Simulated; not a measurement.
# BGeNH (quartet): one geometry, many settings at a displaced geometry (v2)

What do other methods and options give for BGeNH (quartet) at this geometry, and how long do they take?

Computed with an electronic-structure code, Gaussian basis. Level: the settings change from run to run.

21 further runs of the same task are left out: 8 that didn't finish, 13 set aside as unsound or not needed. Runs told in other sessions of the task aren't counted.

## (1) The system

The geometry is a PBE0/def2-TZVP stationary point (not a proven minimum) with its atoms shifted at random (size 0.100 Å). No spin-orbit coupling is included. The filled d shell of Ge may be among the frozen orbitals whatever the setting's name suggests.

4 atoms, charge 0, spin multiplicity 4.

Atoms are counted from 1 here; the program's logs count them from 0.

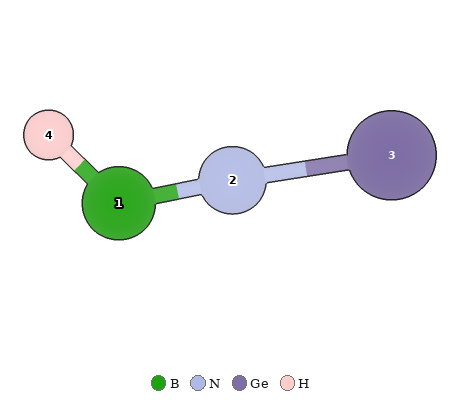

The geometry (boron green, nitrogen light blue, germanium purple, hydrogen pink); atoms are numbered from 1 in the order of the file.

## (2) CISD/6-31G

in.yaml reads:

```yaml
crystal:
  periodic: [false, false, false]
  atoms:
    - {symbol: B, position_ang: [0.064549, -0.280068, 0.971846]}
    - {symbol: N, position_ang: [-0.100283, -0.196373, -0.378112]}
    - {symbol: Ge, position_ang: [-0.023687, -0.146529, -2.276100]}
    - {symbol: H, position_ang: [0.059421, 0.622970, 1.682366]}
basis:
  gaussian: {orbitals: 6-31G}
magnetization: {spin_polarized: false, initial_magnetization: 3}
correlation: {active_space: {ras: {orbitals: [5, 3, 25], electrons: 13, max_holes: 2, max_particles: 2}, fixed_orbitals: true}}
output: {forces: true}
```

Started as:

```bash
$ dft run in.yaml --threads 1 --pin off --events-out ev --progress --plain --max-ram 2393MiB
```

Standard output:

```text
Functional definition: HF
  name "HF"
  cite "Fock, Z. Phys. 61, 126 (1930) doi:10.1007/BF01340294"
  parent pbe
  exchange = exact_x
  correlation = 0
540 factors; integrals over basis functions are off by at most 5.1e-4 eV
mean field evaluation 1: about -58625.2696 eV, gradient 2.4e1 eV
mean field evaluation 2: about -58625.3292 eV, gradient 2.4e1 eV
mean field evaluation 4: about -58627.9828 eV, gradient 3.0e0 eV
mean field evaluation 8: about -58628.6164 eV, gradient 2.1e0 eV
mean field evaluation 16: about -58629.4630 eV, gradient 7.8e-2 eV
mean field evaluation 32: about -58629.4593 eV, gradient 2.0e-1 eV
mean field evaluation 64: about -58629.3378 eV, gradient 2.1e0 eV
mean field evaluation 96: about -58629.1670 eV, gradient 1.8e0 eV
mean field evaluation 128: about -58626.8166 eV, gradient 2.0e0 eV
mean field evaluation 160: about -58628.1394 eV, gradient 7.9e-1 eV
mean field evaluation 192: about -58628.1522 eV, gradient 1.5e-5 eV
mean field -58629.47686223 eV, -2154.5935342001 hartree, gradient 5.2e-6 eV, S^2 3.750000; 13 other end points of the search recorded, 0 dependent functions left out
reference -58629.47686223 eV, -2154.5935342001 hartree; 24, 21 occupied and 25, 28 virtual orbitals, 540 factors
state -58634.00227812 eV, -2154.7598401668 hartree
the calculation of the forces begins
Total energy: -58634.00227812 eV, -2154.7598401668 hartree
Atom 0 at     0.064549    -0.280068     0.971846 Å, force     0.150978    -1.542728     1.084954 eV/Å
Atom 1 at    -0.100283    -0.196373    -0.378112 Å, force    -0.069012     0.127422    -1.384782 eV/Å
Atom 2 at    -0.023687    -0.146529    -2.276100 Å, force    -0.058681     0.076745    -0.487251 eV/Å
Atom 3 at     0.059421     0.622970     1.682366 Å, force    -0.023284     1.338561     0.787079 eV/Å
Dipole moment:     0.013073     0.068539    -0.262351 e Å
```

It took 19 s on 1 thread of Arm Neoverse V1, shared host.

From the report: 207,021 determinants.

## (3) MRCISD+Q(relaxed)(3,5)/STO-3G

in.yaml reads:

```yaml
crystal:
  periodic: [false, false, false]
  atoms:
    - {symbol: B, position_ang: [0.064549, -0.280068, 0.971846]}
    - {symbol: N, position_ang: [-0.100283, -0.196373, -0.378112]}
    - {symbol: Ge, position_ang: [-0.023687, -0.146529, -2.276100]}
    - {symbol: H, position_ang: [0.059421, 0.622970, 1.682366]}
basis:
  gaussian: {orbitals: STO-3G}
magnetization: {spin_polarized: false, initial_magnetization: 3}
correlation: {method: fic_mrcisd_q_relaxed, electrons: outside_noble_gas, active_space: {window: {electrons: 3, orbitals: 5}}}
accuracy: high
```

Launched as before.

Standard output (excerpt; [...] marks lines left out):

```text
Functional definition: HF
  name "HF"
  cite "Fock, Z. Phys. 61, 126 (1930) doi:10.1007/BF01340294"
  parent pbe
[...]
422 factors; integrals over basis functions are off by at most 4.1e-9 eV
[...]
mean field -57967.79955342 eV, -2130.2773416025 hartree, gradient 8.9e-9 eV, S^2 3.750000; 10 other end points of the search recorded, 0 dependent functions left out
reference -57967.79955342 eV, -2130.2773416025 hartree; 24, 21 occupied and 5, 8 virtual orbitals, 422 factors
state -57967.82082256 eV, -2130.2781232288 hartree
contracted CI cycle   1: correlation 0.00000000 eV, 0.0000000000 hartree, residual 1.12e1 eV
contracted CI cycle   2: correlation -2.54982312 eV, -0.0937042713 hartree, residual 3.10e0 eV
contracted CI cycle   3: correlation -2.86833277 eV, -0.1054092852 hartree, residual 1.39e0 eV
contracted CI cycle   4: correlation -2.93591298 eV, -0.1078928119 hartree, residual 6.32e-1 eV
[...]
contracted CI cycle  14: correlation -4.60156222 eV, -0.1691042926 hartree, residual 4.02e-4 eV
contracted CI cycle  15: correlation -4.60156223 eV, -0.1691042928 hartree, residual 1.66e-4 eV
contracted CI cycle  16: correlation -4.60156223 eV, -0.1691042928 hartree, residual 6.81e-5 eV
contracted CI cycle  17: correlation -4.60156223 eV, -0.1691042928 hartree, residual 2.98e-5 eV
contracted CI cycle  18: correlation -4.60156223 eV, -0.1691042928 hartree, residual 1.32e-5 eV
contracted CI cycle  19: correlation -4.60156223 eV, -0.1691042928 hartree, residual 6.35e-6 eV
contracted CI cycle  20: correlation -4.60156223 eV, -0.1691042928 hartree, residual 3.07e-6 eV
state -57966.74363661 eV, -2130.2385373754 hartree; corrected -57972.00258556 eV, -2130.4318001848 hartree
state -57966.74363661 eV, -2130.2385373754 hartree; corrected -57972.00258556 eV, -2130.4318001848 hartree
WARN: the results are in doubt because another end's mean lies 1.077 eV lower, and its corrected mean 0.910 eV higher
Total energy: -57972.00258556 eV, -2130.4318001848 hartree
In doubt: another end's mean lies 1.077 eV lower, and its corrected mean 0.910 eV higher
```

Wall time 4.1 s (1 thread of Arm Neoverse V1, shared host).

From the report: 10 determinants; active occupations 1.00, 1.00, 1.00, 0.00, 0.00. The program marks this result as in doubt; its last lines say why.

## (4) BCCD(T) on ROHF/cc-pVDZ

in.yaml: that of step 3 with these lines changed.

```diff
@@ -8,5 +8,5 @@
 basis:
-  gaussian: {orbitals: STO-3G}
+  gaussian: {orbitals: cc-pVDZ}
 magnetization: {spin_polarized: false, initial_magnetization: 3}
-correlation: {method: fic_mrcisd_q_relaxed, electrons: outside_noble_gas, active_space: {window: {electrons: 3, orbitals: 5}}}
-accuracy: high
+correlation: {method: bccd_t, electrons: outside_noble_gas, diis_vectors: 4}
+output: {forces: true}
```

The command is unchanged.

Standard output (excerpt; [...] marks lines left out):

```text
Functional definition: HF
  name "HF"
  cite "Fock, Z. Phys. 61, 126 (1930) doi:10.1007/BF01340294"
  parent pbe
[...]
640 factors; integrals over basis functions are off by at most 8.6e-4 eV
[...]
mean field -58638.42953236 eV, -2154.9225387591 hartree, gradient 1.8e-6 eV, S^2 3.750000; 18 other end points of the search recorded, 0 dependent functions left out
[...]
determinant -58638.42953236 eV, -2154.9225387591 hartree, with singles and doubles -58646.29944400 eV, -2155.2117526774 hartree
determinant -58638.41774664 eV, -2154.9221056419 hartree, with singles and doubles -58646.30638704 eV, -2155.2120078295 hartree
determinant -58638.41773784 eV, -2154.9221053187 hartree, with singles and doubles -58646.31164508 eV, -2155.2122010589 hartree
determinant -58638.34850334 eV, -2154.9195609976 hartree, with singles and doubles -58646.03000230 eV, -2155.2018508777 hartree
[...]
16 core orbitals not correlated: weight in the atoms' cores, before any rotation towards them, 0.999 or more for the frozen orbitals, at most 0.001 for the correlated occupied ones
reference -58637.57680361 eV, -2154.8912015555 hartree; 8, 5 occupied and 36, 39 virtual orbitals, 640 factors
second order -8.16982728 eV of doubles, -0.02890984 eV of singles
cycle   1  -8.56233266 eV  change    6.6e-2 eV  update   4.2e-2
[...]
cycle  38  -8.59791225 eV  change    4.7e-7 eV  update   1.3e-6
perturbative correction -0.53833442 eV, -0.0197834250 hartree
[...]
Total energy: -58646.71305027 eV, -2155.2269524277 hartree
Atom 0 at     0.064549    -0.280068     0.971846 Å, force    -0.336044    -0.156296    -4.607624 eV/Å
Atom 1 at    -0.100283    -0.196373    -0.378112 Å, force     0.321510    -0.054679     1.965923 eV/Å
Atom 2 at    -0.023687    -0.146529    -2.276100 Å, force    -0.001278    -0.398122     0.975211 eV/Å
Atom 3 at     0.059421     0.622970     1.682366 Å, force     0.015812     0.609098     1.666491 eV/Å
Dipole moment:     0.033003     0.071638    -0.116548 e Å
```

Run time: 56 s. Hardware: 1 thread of Arm Neoverse V1, shared host; peak memory 0.28 GiB.

From the report: correlation -9.1362 eV; largest double amplitude 0.07.

## (5) All runs side by side

 † marks a result that the program doubts.

| level | correlated | functions | energy (eV) | time |
| --- | --- | --- | --- | --- |
| CISD/6-31G | outside noble gas | 49 | -58634.0023 | 19 s |
| MRCISD+Q(relaxed)(3,5)/STO-3G † | outside noble gas | 29 | -57972.0026 | 4.1 s |
| BCCD(T) on ROHF/cc-pVDZ | outside noble gas | 60 | -58646.7131 | 56 s |

## (6) Summary of results

| quantity | value |
| --- | --- |
| runs | 3 |
| quickest | MRCISD+Q(relaxed)(3,5)/STO-3G †, 4.1 s |
| slowest | BCCD(T) on ROHF/cc-pVDZ, 56 s |

What this shows: Total energies in different bases, with other cores or another treatment of relativity can't be set against each other. «valence» and «outside noble gas» are the program's key words; the logs give how many orbitals each freezes, and for Ga to Kr the 3d shell needn't follow the word's plain sense. BCCD(T) on ROHF/cc-pVDZ took 14 times as long as MRCISD+Q(relaxed)(3,5)/STO-3G †; the jobs differ in more than the method.
